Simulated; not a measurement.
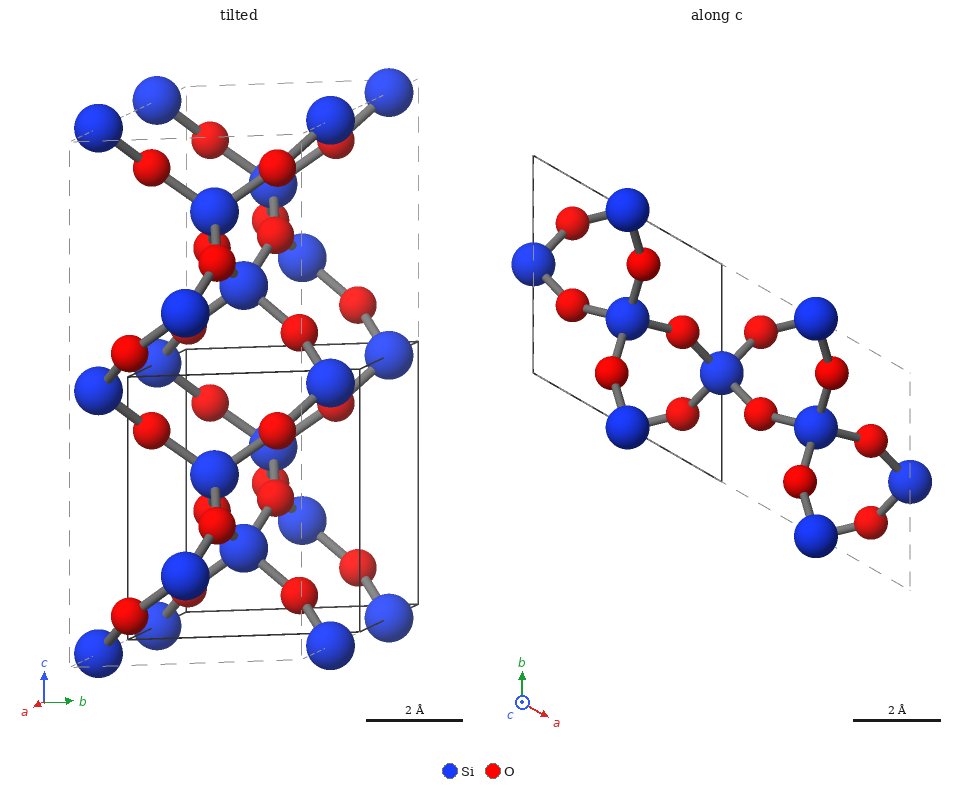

Figure: ball-and-stick view slightly off an axis and along the c axis. The structure is repeated 2×1×2 times; solid lines mark one conventional unit cell.

SiO2, space group P6_422 (No. 181), a = 5.04 Å, b = 5.04 Å, c = 5.52 Å, α = 90.00°, β = 90.00°, γ = 120.00°.

Electronic-structure method: DFT LDA, scalar-relativistic, plane waves, PAW. Parameters: a cutoff energy of 420 eV, k-points on a 6×6×4 grid, no spin polarisation.

Is it conducting or gapped at this level?

Answer. An insulator at this level, with a gap of 5.50 eV on the k-mesh (the true edges may lie between mesh points, so the gap can be somewhat smaller).

Which way would the volume go on relaxing?

Answer. The computed pressure is 0.0 GPa, close to zero.

The initial geometry was a structure listed in the Materials Project. Earlier steps of the study, as a rule a relaxation of our own, may have changed the cell and positions, so they can lie some per cent off the listed ones. It was the input of a calculation with the program.

Run time: the run behind this (9 atoms in its input, 2 SCF iterations) took 3.7 s of wall time on 4 threads of Intel Xeon Platinum 8375C (Ice Lake), with a peak memory of 0.55 GiB. The host was shared, so the time is rough. The program was a development build.
